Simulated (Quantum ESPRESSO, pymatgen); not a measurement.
**Which functional reproduces the cell of Mo3Os?**

A determination of Mo3Os (Journal of Low Temperature Physics 57 529 1984; from the Crystallography Open Database) has the symmetry Pm-3n by its coordinates and, in the standard setting, a = 4.9680 Å; the temperature isn't stated. Of 1 other database entry left by a screen for date, conditions and known doubts (one for each paper, copies merged, outliers from papers on other subjects dropped), 1 agrees within 0.3 % on the edges; its volume differs by +0.1 %. The calculations give a static lattice, without the thermal and zero-point expansion that the measured cell holds, so a cell somewhat smaller than measured can be the better one. How near does each level of theory come, and at what cost?

Calculated with Quantum ESPRESSO 7.5; plane-wave DFT, scalar-relativistic, without spin-orbit coupling; levels PBEsol, LDA, vdW-DF-cx, rVV10, rev-vdW-DF2 and PBEsol-D3(BJ), program as each step says.

## (1) The structure

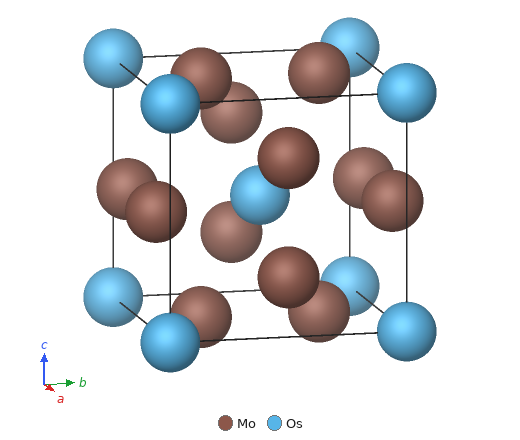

Start, viewed slightly off an axis; molybdenum brown, osmium blue. Some periodic images of atoms are drawn too.

## (2) PBEsol, the base run (Quantum ESPRESSO, GBRV 1.5 ultrasoft)

PBEsol is the base level; it sets the cell against which the other runs are read. The cutoff is 544 eV.

Input file pw.in:

```
&control
  calculation = 'vc-relax'
  pseudo_dir = './'
  outdir = './tmp'
  disk_io = 'none'
  tstress = .true.
  tprnfor = .true.
  forc_conv_thr = 3.89e-04
  etot_conv_thr = 1.0e-4
  nstep = 60
/
&system
  ibrav = 0
  nat = 8
  ntyp = 2
  ecutwfc = 40
  ecutrho = 240
  occupations = 'smearing'
  smearing = 'fd'
  degauss = 0.00367
/
&electrons
  conv_thr = 4.0e-08
  mixing_beta = 0.4
  electron_maxstep = 120
/
&ions
/
&cell
  press_conv_thr = 0.15
/
ATOMIC_SPECIES
  Mo 95.950 mo_pbesol_v1.uspp.F.UPF
  Os 190.230 os_pbesol_v1.2.uspp.F.UPF
CELL_PARAMETERS angstrom
  4.96800000 0.00000000 0.00000000
  0.00000000 4.96800000 0.00000000
  0.00000000 0.00000000 4.96800000
ATOMIC_POSITIONS crystal
  Mo 0.25000000 0.00000000 0.50000000
  Mo 0.50000000 0.75000000 0.00000000
  Mo 0.75000000 0.00000000 0.50000000
  Mo 0.50000000 0.25000000 0.00000000
  Mo 0.00000000 0.50000000 0.75000000
  Mo 0.00000000 0.50000000 0.25000000
  Os 0.00000000 0.00000000 0.00000000
  Os 0.50000000 0.50000000 0.50000000
K_POINTS automatic
  7 7 7 0 0 0
```

Started as:

```console
> OMP_NUM_THREADS=1 mpirun -n 8 pw.x -nk 8 -in pw.in > pw.x.log
```

The program printed:

```text
Program PWSCF v.7.5 starts

     This program is part of the open-source Quantum ESPRESSO suite
     for quantum simulation of materials; please cite
         "P. Giannozzi et al., J. Phys.:Condens. Matter 21 395502 (2009);
         "P. Giannozzi et al., J. Phys.:Condens. Matter 29 465901 (2017);
         "P. Giannozzi et al., J. Chem. Phys. 152 154105 (2020);
          URL
     in publications or presentations arising from this work. More details at

     Parallel version (MPI & OpenMP), running on       8 processor cores
     Number of MPI processes:                 8
     Threads/MPI process:                     1

     MPI processes distributed on     1 nodes
     18511 MiB available memory on the printing compute node when the environment starts

     Current dimensions of program PWSCF are:
     Max number of different atomic species (ntypx) = 10
     Max number of k-points (npk) =  40000
     Max angular momentum in pseudopotentials (lmaxx) =  4
     Message from routine setup:
     using ibrav=0 with symmetry is DISCOURAGED, use correct ibrav instead

     K-points division:     npool     =       8
     Subspace diagonalization in iterative solution of the eigenvalue problem:
     a serial algorithm will be used

     G-vector sticks info
     --------------------
     sticks:   dense  smooth     PW     G-vecs:    dense   smooth      PW
     Sum        1685    1117    325                51867    28353    4385

     Using Slab Decomposition

     bravais-lattice index     =            0
     lattice parameter (alat)  =       9.3882  a.u.
     unit-cell volume          =     827.4492 (a.u.)^3
     number of atoms/cell      =            8
     number of atomic types    =            2
     number of electrons       =       116.00
     number of Kohn-Sham states=           70
     kinetic-energy cutoff     =      40.0000  Ry
     charge density cutoff     =     240.0000  Ry
     scf convergence threshold =      4.0E-08
     mixing beta               =       0.4000
     number of iterations used =            8  plain     mixing
     energy convergence thresh.=      1.0E-04
     force convergence thresh. =      3.9E-04
     press convergence thresh. =      1.5E-01
     Exchange-correlation= SLA  PW   PSX  PSC
                           (   1   4  10   8   0   0   0)
     nstep                     =           60

     celldm(1)=   9.388159  celldm(2)=   0.000000  celldm(3)=   0.000000
     celldm(4)=   0.000000  celldm(5)=   0.000000  celldm(6)=   0.000000

     crystal axes: (cart. coord. in units of alat)
               a(1) = (   1.000000   0.000000   0.000000 )
               a(2) = (   0.000000   1.000000   0.000000 )
               a(3) = (   0.000000   0.000000   1.000000 )

     reciprocal axes: (cart. coord. in units 2 pi/alat)
               b(1) = (  1.000000  0.000000  0.000000 )
               b(2) = (  0.000000  1.000000  0.000000 )
               b(3) = (  0.000000  0.000000  1.000000 )

     PseudoPot. # 1 for Mo read from file:
     ./mo_pbesol_v1.uspp.F.UPF
     Pseudo is Ultrasoft + core correction, Zval = 14.0
     Generated by new atomic code, or converted to UPF format
     Using radial grid of  889 points,  6 beta functions with:
                l(1) =   0
                l(2) =   0
                l(3) =   1
                l(4) =   1
                l(5) =   2
                l(6) =   2
     Q(r) pseudized with  6 coefficients,  rinner =    1.000   1.000   1.000
                                                       1.000   1.000

     PseudoPot. # 2 for Os read from file:
     ./os_pbesol_v1.2.uspp.F.UPF
     Pseudo is Ultrasoft + core correction, Zval = 16.0
     Generated by new atomic code, or converted to UPF format
     Using radial grid of  983 points,  8 beta functions with:
                l(1) =   0
                l(2) =   0
                l(3) =   1
                l(4) =   1
[...]
Q(r) pseudized with  8 coefficients,  rinner =    1.150   1.150   1.150
                                                       1.150   1.150   1.150
                                                       1.150

     atomic species   valence    mass     pseudopotential
     Mo               14.00    95.95000     Mo( 1.00)
     Os               16.00   190.23000     Os( 1.00)

     48 Sym. Ops., with inversion, found (24 have fractional translation)

   Cartesian axes

     site n.     atom                  positions (alat units)
         1        Mo     tau(   1) = (   0.2500000   0.0000000   0.5000000  )
         2        Mo     tau(   2) = (   0.5000000   0.7500000   0.0000000  )
         3        Mo     tau(   3) = (   0.7500000   0.0000000   0.5000000  )
         4        Mo     tau(   4) = (   0.5000000   0.2500000   0.0000000  )
         5        Mo     tau(   5) = (   0.0000000   0.5000000   0.7500000  )
         6        Mo     tau(   6) = (   0.0000000   0.5000000   0.2500000  )
         7        Os     tau(   7) = (   0.0000000   0.0000000   0.0000000  )
         8        Os     tau(   8) = (   0.5000000   0.5000000   0.5000000  )

     number of k points=    20  Fermi-Dirac smearing, width (Ry)=  0.0037
     [... k-point list left out ...]

     Dense  grid:    51867 G-vectors     FFT dimensions: (  48,  48,  48)

[...]
Pseudo is Ultrasoft + core correction, Zval = 14.0
     Generated by new atomic code, or converted to UPF format
     Using radial grid of  889 points,  6 beta functions with:
[...]
Q(r) pseudized with  6 coefficients,  rinner =    1.000   1.000   1.000
                                                       1.000   1.000

     PseudoPot. # 2 for Os read from file:
     ./os_pbesol_v1.2.uspp.F.UPF
     Pseudo is Ultrasoft + core correction, Zval = 16.0
     Generated by new atomic code, or converted to UPF format
     Using radial grid of  983 points,  8 beta functions with:
[...]
l(4) =   1
                l(5) =   2
                l(6) =   2
                l(7) =   3
                l(8) =   3
     Q(r) pseudized with  8 coefficients,  rinner =    1.150   1.150   1.150
                                                       1.150   1.150   1.150
                                                       1.150

     atomic species   valence    mass     pseudopotential
     Mo               14.00    95.95000     Mo( 1.00)
     Os               16.00   190.23000     Os( 1.00)

     48 Sym. Ops., with inversion, found (24 have fractional translation)

   Cartesian axes

     site n.     atom                  positions (alat units)
         1        Mo     tau(   1) = (   0.2485583  -0.0000000   0.4971166  )
         2        Mo     tau(   2) = (   0.4971166   0.7456748   0.0000000  )
         3        Mo     tau(   3) = (   0.7456748  -0.0000000   0.4971166  )
         4        Mo     tau(   4) = (   0.4971166   0.2485583   0.0000000  )
         5        Mo     tau(   5) = (  -0.0000000   0.4971166   0.7456748  )
         6        Mo     tau(   6) = (  -0.0000000   0.4971166   0.2485583  )
         7        Os     tau(   7) = (   0.0000000   0.0000000   0.0000000  )
         8        Os     tau(   8) = (   0.4971166   0.4971166   0.4971166  )

     number of k points=    20  Fermi-Dirac smearing, width (Ry)=  0.0037
     [... k-point list left out ...]

     Dense  grid:    50883 G-vectors     FFT dimensions: (  48,  48,  48)

     Smooth grid:    27825 G-vectors     FFT dimensions: (  40,  40,  40)

     Estimated max dynamical RAM per process >     123.64 MB

     Estimated total dynamical RAM >     902.19 MB

     Check: negative core charge=   -0.000003

     Initial potential from superposition of free atoms

     starting charge     114.9941, renormalised to     116.0000

[...]
Starting wfcs are  104 randomized atomic wfcs

[...]
per-process dynamical memory:    87.5 Mb

     Self-consistent Calculation

[...]
total energy              =   -1233.18078653 Ry
[...]
iteration # 11     ecut=    40.00 Ry     beta= 0.40
     Davidson diagonalization with overlap
     ethr =  3.35E-10,  avg # of iterations =  4.0

[...]
total cpu time spent up to now is      100.5 secs

     total energy              =   -1233.18078666 Ry
     estimated scf accuracy    <       0.00000006 Ry

     iteration # 12     ecut=    40.00 Ry     beta= 0.40
     Davidson diagonalization with overlap
     ethr =  4.74E-11,  avg # of iterations =  2.4

[...]
total cpu time spent up to now is      102.2 secs

     total energy              =   -1233.18078666 Ry
     estimated scf accuracy    <       0.00000002 Ry

     iteration # 13     ecut=    40.00 Ry     beta= 0.40
     Davidson diagonalization with overlap
     ethr =  1.49E-11,  avg # of iterations =  2.0

     negative rho (up, down):  2.601E-01 0.000E+00

     total cpu time spent up to now is      103.9 secs

     total energy              =   -1233.18078666 Ry
     estimated scf accuracy    <          3.6E-09 Ry

     iteration # 14     ecut=    40.00 Ry     beta= 0.40
     Davidson diagonalization with overlap
     ethr =  3.13E-12,  avg # of iterations =  3.2

     negative rho (up, down):  2.601E-01 0.000E+00

     total cpu time spent up to now is      105.7 secs

     total energy              =   -1233.18078666 Ry
     estimated scf accuracy    <          5.1E-10 Ry

     iteration # 15     ecut=    40.00 Ry     beta= 0.40
     Davidson diagonalization with overlap
     ethr =  4.38E-13,  avg # of iterations =  4.3

     negative rho (up, down):  2.601E-01 0.000E+00

     total cpu time spent up to now is      107.7 secs

     End of self-consistent calculation
     [... eigenvalues left out ...]
     the Fermi energy is    22.5747 ev

!    total energy              =   -1233.18078666 Ry
     estimated scf accuracy    <          4.7E-11 Ry
     smearing contrib. (-TS)   =      -0.00429268 Ry
     internal energy E=F+TS    =   -1233.17649397 Ry

     The total energy is F=E-TS. E is the sum of the following terms:
     one-electron contribution =    -156.04029638 Ry
     hartree contribution      =     153.35773469 Ry
     xc contribution           =    -190.03939020 Ry
     ewald contribution        =   -1040.45454208 Ry

     convergence has been achieved in  15 iterations

     negative rho (up, down):  2.601E-01 0.000E+00

     Forces acting on atoms (cartesian axes, Ry/au):

[...]
atom    4 type  1   force =     0.00000000   -0.00000000    0.00000000
     atom    5 type  1   force =     0.00000000    0.00000000   -0.00000000
     atom    6 type  1   force =     0.00000000    0.00000000    0.00000000
     atom    7 type  2   force =     0.00000000    0.00000000    0.00000000
     atom    8 type  2   force =     0.00000000    0.00000000    0.00000000

     Total force =     0.000000     Total SCF correction =     0.000000

     Computing stress (Cartesian axis) and pressure

     negative rho (up, down):  2.601E-01 0.000E+00
          total   stress  (Ry/bohr**3)                   (kbar)     P=        0.31
   0.00000214   0.00000000   0.00000000            0.31        0.00        0.00
   0.00000000   0.00000214   0.00000000            0.00        0.31        0.00
   0.00000000   0.00000000   0.00000214            0.00        0.00        0.31

     Message from routine punch:
     Nothing written, as per user request (disk_io='none')

     [... timings left out ...]
=------------------------------------------------------------------------------=
   JOB DONE.
=------------------------------------------------------------------------------=
```

Elapsed: 1.8 min, on 8 MPI ranks of Arm Neoverse V1, shared host; peak memory 1.4 GiB.

The steps of the relaxation:

```
step  energy less that of the first step (eV)  largest force (eV/Å)  volume (Å³)
   1                                   0.0000                0.0000       122.62
   2                                  -0.0248                0.0000       119.41
   3                                  -0.0346                0.0000       120.53
   4                                  -0.0346                0.0000       120.51
   5                                  -0.0333                0.0000       120.51
```

```
conventional cell, symmetrised  before  after  change
                         a (Å)   4.968  4.939  -0.6 %
                         b (Å)   4.968  4.939  -0.6 %
                         c (Å)   4.968  4.939  -0.6 %
              volume (Å³/atom)   15.33  15.06  -1.7 %
```

The relaxed structure:

```xyz
8
Lattice="4.9394 0.0000 0.0000 0.0000 4.9394 0.0000 0.0000 0.0000 4.9394" Properties=species:S:1:pos:R:3 pbc="T T T"
Mo    1.2348    0.0000    2.4697
Mo    2.4697    3.7045    0.0000
Mo    3.7045    0.0000    2.4697
Mo    2.4697    1.2348    0.0000
Mo    0.0000    2.4697    3.7045
Mo    0.0000    2.4697    1.2348
Os    0.0000    0.0000    0.0000
Os    2.4697    2.4697    2.4697
```

Quantum ESPRESSO ends a cell relaxation with one calculation on a basis chosen anew, whose energy isn't comparable with those of the walk. The program keeps the symmetry of the start, so no distortion to lower symmetry was tested.

Conventional cell: a = 4.9394 Å (-0.58 %); volume 15.063 Å³ an atom.

PBEsol: volume error -1.7 %.

## (3) LDA

The local density approximation comes next; it usually gives cells that are too small.

pw.in: that of step 2 with these lines changed.

```diff
@@ -32,4 +32,4 @@
 ATOMIC_SPECIES
-  Mo 95.950 mo_pbesol_v1.uspp.F.UPF
-  Os 190.230 os_pbesol_v1.2.uspp.F.UPF
+  Mo 95.950 mo_lda_v1.uspp.F.UPF
+  Os 190.230 os_lda_v1.2.uspp.F.UPF
 CELL_PARAMETERS angstrom
```

The program printed:

```text
[banner, memory and clock lines left out]
Program PWSCF v.7.5 starts

          URL

     Message from routine setup:
     using ibrav=0 with symmetry is DISCOURAGED, use correct ibrav instead

     G-vector sticks info

     bravais-lattice index     =            0
     lattice parameter (alat)  =       9.3882  a.u.
     unit-cell volume          =     827.4492 (a.u.)^3
     number of atoms/cell      =            8
[...]
Computing stress (Cartesian axis) and pressure

     negative rho (up, down):  3.282E-01 0.000E+00
          total   stress  (Ry/bohr**3)                   (kbar)     P=        0.61
[...]
0.00000000   0.00000413   0.00000000            0.00        0.61        0.00
   0.00000000   0.00000000   0.00000413            0.00        0.00        0.61

     Message from routine punch:
     Nothing written, as per user request (disk_io='none')

     [... timings left out ...]
[key lines of the parts left out:]
!    total energy              =   -1234.55648363 Ry
the Fermi energy is    22.8300 ev
convergence has been achieved in  12 iterations
```

It took 1.9 min on 8 MPI ranks; peak memory 1.4 GiB; 15 min of CPU time.

Conventional cell: a = 4.9140 Å (-1.09 %); volume 14.832 Å³ an atom.

LDA: volume error -3.2 %, against -1.7 % for PBEsol; the edges move by 0.51 % at most.

## (4) vdW-DF-cx

vdW-DF-cx is a nonlocal functional that holds dispersion in the density itself; it runs on the PBE potentials.

pw.in: that of step 3 with these lines changed.

```diff
@@ -20,2 +20,3 @@
   degauss = 0.00367
+  input_dft = 'vdw-df-cx'
 /
@@ -32,4 +33,4 @@
 ATOMIC_SPECIES
-  Mo 95.950 mo_lda_v1.uspp.F.UPF
-  Os 190.230 os_lda_v1.2.uspp.F.UPF
+  Mo 95.950 mo_pbe_v1.uspp.F.UPF
+  Os 190.230 os_pbe_v1.2.uspp.F.UPF
 CELL_PARAMETERS angstrom
```

The program printed:

```text
[banner, memory and clock lines left out]
Program PWSCF v.7.5 starts

          URL

     IMPORTANT: XC functional enforced from input :
     Exchange-correlation= VDW-DF-CX
                           (   1   4  27   0   1   0   0)
     Any further DFT definition will be discarded
     Please, verify this is what you really want

     Message from routine setup:
     using ibrav=0 with symmetry is DISCOURAGED, use correct ibrav instead

[...]
Message from routine punch:
     Nothing written, as per user request (disk_io='none')

     [... timings left out ...]
Note: The following floating-point exceptions are signalling: IEEE_UNDERFLOW_FLAG
Note: The following floating-point exceptions are signalling: IEEE_UNDERFLOW_FLAG
Note: The following floating-point exceptions are signalling: IEEE_UNDERFLOW_FLAG
[...]
Note: The following floating-point exceptions are signalling: IEEE_UNDERFLOW_FLAG
Note: The following floating-point exceptions are signalling: IEEE_UNDERFLOW_FLAG
[key lines of the parts left out:]
!    total energy              =   -1232.86337803 Ry
the Fermi energy is    22.4755 ev
convergence has been achieved in  14 iterations
```

Run time: 2.3 min. Hardware: 8 MPI ranks; peak memory 1.6 GiB.

Conventional cell: a = 4.9479 Å (-0.40 %); volume 15.142 Å³ an atom.

vdW-DF-cx: volume error -1.2 %, against -1.7 % for PBEsol; the edges move by 0.17 % at most.

## (5) rVV10

rVV10 joins a stiff exchange to a nonlocal correlation term; it runs on the PBE potentials.

pw.in: that of step 4 with these lines changed.

```diff
@@ -20,3 +20,3 @@
   degauss = 0.00367
-  input_dft = 'vdw-df-cx'
+  input_dft = 'rvv10'
 /
```

The program printed:

```text
[banner, memory and clock lines left out]
Program PWSCF v.7.5 starts

          URL

     IMPORTANT: XC functional enforced from input :
     Exchange-correlation= RVV10
                           (   1   4  13   4  26   0   0)
     Any further DFT definition will be discarded
     Please, verify this is what you really want

     Message from routine setup:
     using ibrav=0 with symmetry is DISCOURAGED, use correct ibrav instead

     G-vector sticks info
[...]
Computing stress (Cartesian axis) and pressure

     negative rho (up, down):  2.649E-01 0.000E+00
          total   stress  (Ry/bohr**3)                   (kbar)     P=       -0.02
[...]
0.00000000  -0.00000012   0.00000000            0.00       -0.02        0.00
   0.00000000   0.00000000  -0.00000012            0.00        0.00       -0.02

     Message from routine punch:
     Nothing written, as per user request (disk_io='none')

     [... timings left out ...]
[key lines of the parts left out:]
!    total energy              =   -1234.08928063 Ry
the Fermi energy is    21.5509 ev
convergence has been achieved in  13 iterations
```

Wall time 2.4 min (8 MPI ranks); peak memory 1.5 GiB.

Conventional cell: a = 5.0232 Å (+1.11 %); volume 15.844 Å³ an atom.

rVV10: volume error +3.4 %, against -1.7 % for PBEsol; the edges move by 1.70 % at most.

(Part 1 of 2 ends here.)

[Logs are printed without paths, hosts, clocks, repeated set-up lines and the standing remarks that a program may print on its own settings, such as how far it seeks lower states.]

[Hosts, paths, dates, database ids (printed as entryN), source tags and the programs' standing remarks are cut or masked in the printed files.]

[Quantum ESPRESSO's closing line is left out.]
